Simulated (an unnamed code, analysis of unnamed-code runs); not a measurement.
# The vacancy V_F in K2TiF6 (P-3m1) at charge 0, part 2 of 2

How does the lattice of K2TiF6 (P-3m1) respond to V_F at charge 0, and which states lie at the filling edge? The model is a cell of 54 host atoms with 1 F taken out.

unnamed code; plane-wave PAW DFT, r2SCAN; relaxation and single points of a defect supercell.

So far: Starting point; Relaxing the atoms, r2SCAN.

## 3. Single point

Level of this step: plane-wave PAW DFT, r2SCAN; single point of a neutral defect supercell on the structure relaxed with r2SCAN; PAW set soft_1 (unnamed code).

This run also reports how far each state near the gap is spread, and the spin density at the nuclei.

File q0_M1.point/input.yaml:

```yaml
crystal:
  checkpoint: "../q0_M1.relax_smeared.run"
  host: checkpoint
basis:
  ecutwfc: 500
  xc_grid: 2
hamiltonian:
  xc: r2scan
  pseudopotentials: { kind: paw, paw: { folder: soft_1 } }
kpoints:
  mp_grid: { grid: [1, 1, 1] }
magnetization:
  spin_polarized: true
  initial_magnetization: 1
  spin_locking: { lock_magnetization: hard }
scf:
  occupations: { method: fermi_dirac, width: 0.01 }
  max_iter: 60
output:
  forces: true
  eigenvalues: true
  charged_corrections:
    epsilon: [2.35, 2.35, 2.3]
    static_epsilon: [9.48, 9.48, 10.72]
    defect_position: [0.666667, 0.490974, 0.386707]
  eigenstates: { localisation: true }
  populations: true
  efg: {}
  band_densities: [{ bands: [v1, v1] }, { bands: [c1, c1] }]
  write_density: true
  write_potential: true
  volumetric_format: npy
checkpoint:
  read: "../q0_M1.relax_smeared.run"
  write: "../q0_M1.point.run"
  compress: false
  write_wavefunctions: false
  write_every: 100000
```

Command:

```bash
> dft run input.yaml --threads 4 --pin off --max-ram 11304MiB --backend cpu --events-out ev --progress --plain --runs-dir out
```

Numbers of over 12 decimals in the logs are rounded to 6 here.

The program printed:

```text
[...]
crystal.checkpoint: the structure is that of <dir>, a `relax` run, at its step 12: its result, under r2scan at a charge of 0 e; 53 atoms read, 0 with a starting moment; crystal.structure_sha256 for this input is
[...]
Crystal: 53 atoms, lattice volume = 777.746 Å³
Basis set: ecut = 500 eV, 19761 PW (Γ), exchange–correlation on 150×150×144 points (8 copies of the dense FFT grid, shifted against one another)
Bands: 266, of which v1, the nominal top of the filled ones, is band 213 counted from 1 (212 counted from 0)
Symmetry: 1 space group operations
[...]
k-points: 1
[...]
Stability of the state it starts from, as read at its close in the collinear treatment: not read, because the mixer in use, unlike msr1, does not test its closes by its own steps (another_mixer); its run was given moments
Starting moments: Σ|m| = 1 μB on 53 of 53 sites; this step starts from the density that it was given
[...]
SCF iter   1: F=—  HF=-61961.398334 eV  |F-HF|=—  |Δ(HF+E_count)|=         —  Δρ=2.57e-7 (↑2.57e-7 ↓3.54e-8)  dr2=1.08e-9  dr2_τ=1.24e-11  dr2_m=9.97e-11  M=1.000 μB ∫|m|=1.112 μB  β_m=1.20  ethr=1.00e-12  ⟨swp⟩=3.0  Hψ=1327  notcnv=0
[...]
SCF iter   2: F=-61961.398334 eV  HF=-61961.398334 eV  |F-HF|=4.87e-9  |Δ(HF+E_count)|=  6.55e-11  Δρ=6.90e-7 (↑6.90e-7 ↓9.00e-8)  dr2=6.00e-9  dr2_τ=1.00e-10  dr2_m=1.01e-9  M=1.000 μB ∫|m|=1.112 μB  ethr=1.00e-12  ⟨swp⟩=5.0  Hψ=1901  notcnv=0
SCF 1 converged in 2 iterations: F = -61961.398334 eV  dr2 = 6.00e-9
[...]
this state was not tested for a lower state beside it, because the mixer in use, unlike msr1, does not test its closes by its own steps (another_mixer; see scf.mixing.algorithm and scf.lower_state_search)
SCF converged after 2 iterations
Magnetization: 1.0000 μB (213.0000 up, 212.0000 down)
Absolute magnetization: 1.1054 μB (∫|ρ↑−ρ↓|, with the PAW one-centre terms)
[...]
Per-site moments (μB) at R_I (Å): [(5.719029268868028e-5, 1.124899), (-2.137429226975271e-5, 1.077974), (0.000106713, 1.126082), [... 50 left out ...]
Free energy (F): -61961.398334 eV
[...]
Internal energy: -61961.391181 eV  (E = F + TS)
E sigma→0 (E₀):  -61961.394758 eV
Entropy (-TS):   -0.007152 eV (-0.135 meV/atom)
Fermi energy:    6.518240 (↑ 6.518240, ↓ 3.920386) eV
[...]
--- Forces (eV/Å), atoms counted from 1 ---
  atom   1  K      0.00046268     0.00006887     0.00049324
  atom   2  K     -0.00050439    -0.00047568    -0.00018592
  [... 3 atoms left out ...]
  atom   6  K     -0.00037427    -0.00035719     0.00022829
  [... 4 atoms left out ...]
  atom  11  F     -0.00059009     0.00001006     0.00011896
  atom  12  F      0.00214913     0.00024573    -0.00076285
  [... 3 atoms left out ...]
  atom  16  F     -0.00019930     0.00153599     0.00065640
  atom  17  F      0.00005897     0.00034232    -0.00049628
  [... 2 atoms left out ...]
  atom  20  F     -0.00084048    -0.00001774     0.00017213
  [... 1 atom left out ...]
  atom  22  F     -0.00050533     0.00029826    -0.00062330
  [... 12 atoms left out ...]
  atom  35  Ti    -0.00729895     0.00034004    -0.00066037
  [... 11 atoms left out ...]
  atom  47  F      0.00016602    -0.00355535    -0.00065441
  [... 1 atom left out ...]
  atom  49  F      0.00399779     0.00144150    -0.00052431
  [... 4 atoms left out ...]
  max |Σ_I F_I| component: 2.80e-3 eV/Å
--- PAW observables at the nuclei: V_zz in 10²¹ V/m², potentials from the cell's mean, atoms counted from 1 ---
  [... 10 lines on atoms farther from the defect left out ...]
  atom   6  K  V_zz =    +0.868692   η = 0.5157   by run symmetry: allowed
            electrostatic potential = -2064.328948 V   contact ρ = 35041.229295 e/Å³   contact ρ_s (e/Å³): all electrons +0.000035, valence +0.000057
  [... 8 lines on atoms farther from the defect left out ...]
  atom  11  F  V_zz =    +4.493184   η = 0.2604   by run symmetry: allowed
[...]
atom  12  F  V_zz =    +4.651563   η = 0.7692   by run symmetry: allowed
[...]
atom  16  F  V_zz =    +3.718853   η = 0.4259   by run symmetry: allowed
[...]
atom  17  F  V_zz =    +4.690285   η = 0.2537   by run symmetry: allowed
[...]
atom  20  F  V_zz =    +4.441908   η = 0.2493   by run symmetry: allowed
[...]
atom  22  F  V_zz =    +4.261508   η = 0.2595   by run symmetry: allowed
[...]
atom  35  Ti V_zz =    -6.401808   η = 0.3491   by run symmetry: allowed
[...]
atom  47  F  V_zz =    +3.552059   η = 0.5621   by run symmetry: allowed
[...]
atom  49  F  V_zz =    -3.789968   η = 0.8450   by run symmetry: allowed
[...]
--- Band table (eV) ---
[...]
--- Löwdin populations: 53 sites ---
  site symbol       q [e]    m [muB]
     0      K      8.1473     0.0007
     1      K      8.1477     0.0000
  [... 3 atoms left out ...]
     5      K      8.1441     0.0002
  [... 4 atoms left out ...]
    10      F      7.5441    -0.0003
    11      F      7.5454    -0.0016
  [... 3 atoms left out ...]
    15      F      7.6065     0.0110
    16      F      7.5554     0.0002
  [... 2 atoms left out ...]
    19      F      7.5535    -0.0010
  [... 1 atom left out ...]
    21      F      7.5620     0.0008
  [... 12 atoms left out ...]
    34     Ti     10.3957     0.6587
  [... 11 atoms left out ...]
    46      F      7.6051     0.0110
  [... 1 atom left out ...]
    48      F      7.5473    -0.0128
  [... 4 atoms left out ...]
  spilling = 0.002770 (of n_electrons = 425.000000)
--- Band densities, each state counted as filled ---
  window                                       electrons  max residual (eV)  cut levels
  bands: [v1, v1]                    1.000000 + 1.000000             9.9e-6           0
  bands: [c1, c1]                    1.000000 + 1.000000             1.1e-5           0
```

Elapsed: 24 s, on 4 threads of Arm Neoverse V1, shared host; peak memory 1.9 GiB.

States next to the filling edge at the first k-point, on the run's own zero (eigenstates.tsv). The participation number counts the atoms that a state is spread over, of 53; bands count from 0.

| spin | band | energy (eV) | occupation | participation | largest share on | share |
| --- | --- | --- | --- | --- | --- | --- |
| down | 206 | 1.011 | 1.00 | 21.5 | F24 | 0.08 |
| down | 207 | 1.018 | 1.00 | 14.3 | F47 | 0.18 |
| down | 208 | 1.028 | 1.00 | 24.2 | F22 | 0.07 |
| down | 209 | 1.033 | 1.00 | 23.8 | F51 | 0.07 |
| down | 210 | 1.080 | 1.00 | 7.3 | F16 | 0.30 |
| down | 211 | 1.169 | 1.00 | 6.5 | F47 | 0.28 |
| down | 212 | 6.677 | 0.00 | 4.8 | Ti33 | 0.38 |
| down | 213 | 6.689 | 0.00 | 5.7 | Ti33 | 0.30 |
| down | 214 | 6.696 | 0.00 | 3.5 | Ti8 | 0.47 |
| down | 215 | 6.702 | 0.00 | 4.9 | Ti33 | 0.32 |
| down | 216 | 6.707 | 0.00 | 4.9 | Ti34 | 0.33 |
| up | 207 | 1.010 | 1.00 | 26.1 | F24 | 0.07 |
| up | 208 | 1.026 | 1.00 | 23.4 | F14 | 0.07 |
| up | 209 | 1.032 | 1.00 | 20.9 | F48 | 0.10 |
| up | 210 | 1.057 | 1.00 | 12.1 | F16 | 0.18 |
| up | 211 | 1.164 | 1.00 | 6.7 | F47 | 0.27 |
| up | 212 | 6.497 | 0.89 | 2.6 | Ti35 | 0.60 |
| up | 213 | 6.540 | 0.10 | 7.0 | Ti8 | 0.21 |
| up | 214 | 6.569 | 0.01 | 3.7 | Ti33 | 0.44 |
| up | 215 | 6.597 | 0.00 | 5.1 | Ti8 | 0.37 |
| up | 216 | 6.634 | 0.00 | 5.4 | Ti7 | 0.36 |
| up | 217 | 6.646 | 0.00 | 5.5 | Ti33 | 0.33 |

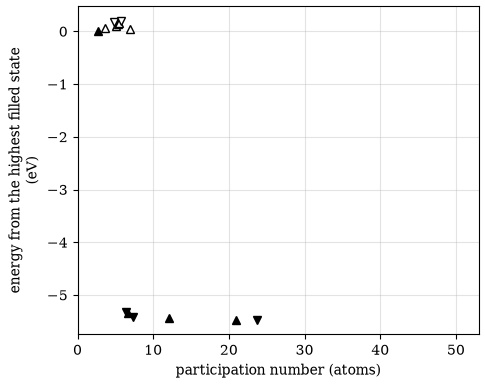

States next to the filling edge at the first k-point: energy against spread. Filled marks are occupied, open marks empty; triangles up and down are the spins.

Löwdin populations of the atoms near the centre, and their excess over far atoms of the same element, which can also hold differences between inequivalent host sites (the log counts sites from 0):

| atom | distance from the centre (Å) | electrons | excess |
| --- | --- | --- | --- |
| F49 | 1.65 | 7.547 | 0.001 |
| Ti35 | 2.05 | 10.396 | 0.115 |
| F47 | 2.57 | 7.605 | 0.059 |
| F12 | 2.69 | 7.545 | -0.001 |
| F20 | 2.82 | 7.554 | 0.007 |
| F17 | 2.91 | 7.555 | 0.009 |
| F22 | 2.91 | 7.562 | 0.016 |
| K6 | 2.91 | 8.144 | -0.003 |

The largest moments in the atoms' spheres: Ti35 0.47, Ti9 0.09, Ti8 0.04, Ti7 0.04, Ti33 0.04, Ti34 0.03 μB.

Contact couplings A = (2/3) μ0 ge μB gN μN ρs / (2S h), for each element's most abundant magnetic isotope:

| atom | isotope | distance from the centre (Å) | contact spin density (e/Å³) | A (MHz) |
| --- | --- | --- | --- | --- |
| Ti35 | 47Ti | 2.05 | -0.635 | 23.7 |
| F16 | 19F | 2.91 | 0.0280 | 17.5 |
| F47 | 19F | 2.57 | 0.0271 | 16.9 |
| F49 | 19F | 1.65 | -0.0167 | -10.4 |
| F53 | 19F | 3.90 | 0.0102 | 6.4 |
| Ti9 | 47Ti | 3.85 | -0.148 | 5.5 |
| Ti8 | 47Ti | 5.70 | -0.0692 | 2.6 |
| Ti7 | 47Ti | 5.67 | -0.0667 | 2.5 |
| Ti33 | 47Ti | 4.52 | -0.0614 | 2.3 |
| F22 | 19F | 2.91 | 0.00304 | 1.9 |

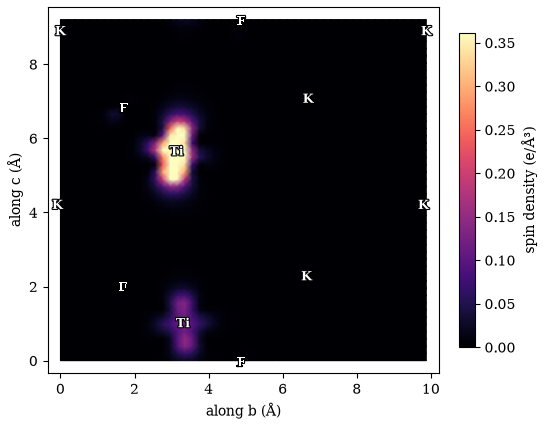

Spin density in the bc plane at fractional x = 0.667, through the centre, with atoms of K and Ti and F within 0.45 Å of it.

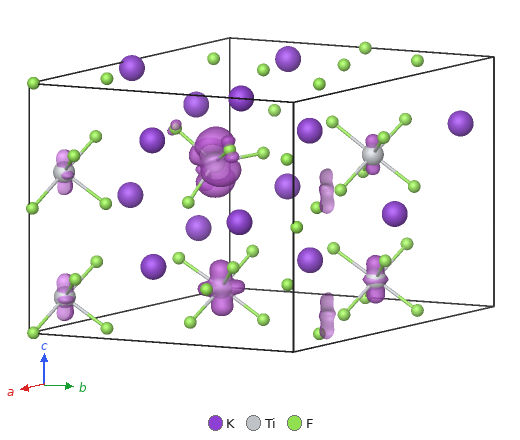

Surface of spin density = 0.026 e/Å³, which holds about 70 % of the integral of its size. Bonds to atoms that aren't drawn are left out.

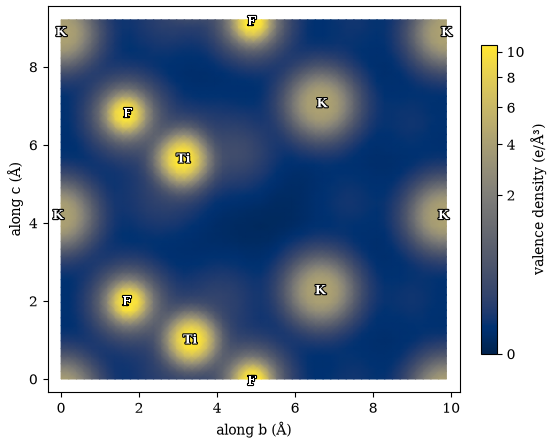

Valence density in the bc plane at fractional x = 0.667, through the centre, with atoms of K and Ti and F within 0.45 Å of it. It is the smooth field of the valence electrons, not physical close to the nuclei. The colour scale is stretched toward low values.

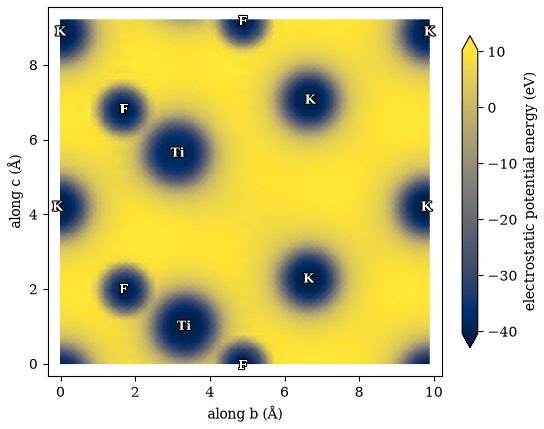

Electrostatic potential energy in the bc plane at fractional x = 0.667, through the centre, with atoms of K and Ti and F within 0.45 Å of it. With pseudopotentials it is smooth inside the atoms' cores, unlike the true potential.

## 4. What came out

```json
{"charge": "0", "total moment": "1.00 μB, locked in the input", "energy gained in the first finished relaxation of this state as set up": "1.17 eV, from the randomly displaced start", "largest displacement from the ideal sites": "1.02 Å", "atoms nearest to the centre": "F 1.65, Ti 2.05, F 2.57, F 2.69, F 2.82, F 2.91, F 2.91, K 2.91, F 2.91, F 2.92, K 2.96 Å", "states at the filling edge": "filled in part", "largest moment in an atom's sphere": "0.47 μB on Ti35"}
```

What this shows: At charge 0 the cell relaxes by 1.17 eV from its start (a figure that depends in part on that start) in its first finished relaxation; after the last one (r2SCAN) atoms stand up to 1.02 Å from the ideal sites. The energy fell by 1.170 eV from the randomly displaced start; against the sites as typed, F49 ends farthest off, by 1.02 Å, once the mean shift is taken out. Under r2SCAN at the zone centre alone, some levels at the filling edge are filled in part, under a smearing of 0.01 eV. Limits: sampling at the zone centre alone can move energies of charged and open-shell states by tenths of an eV or more in cells of this size; r2SCAN makes the gap too small and tends to spread out bound carriers.

[Logs are printed without paths, hosts, clocks, repeated set-up lines and the standing remarks that a program may print on its own settings, such as how far it seeks lower states.]

[Hosts, paths, dates, database ids (printed as entryN), source tags and the programs' standing remarks are cut or masked in the printed files.]

[A defect's name tells the site on which it was built; relaxed atoms can leave that site.]

[For some hosts the program warned that the k-mesh of the response run may be too coarse for force constants and the static dielectric constant; such warnings are not shown here.]
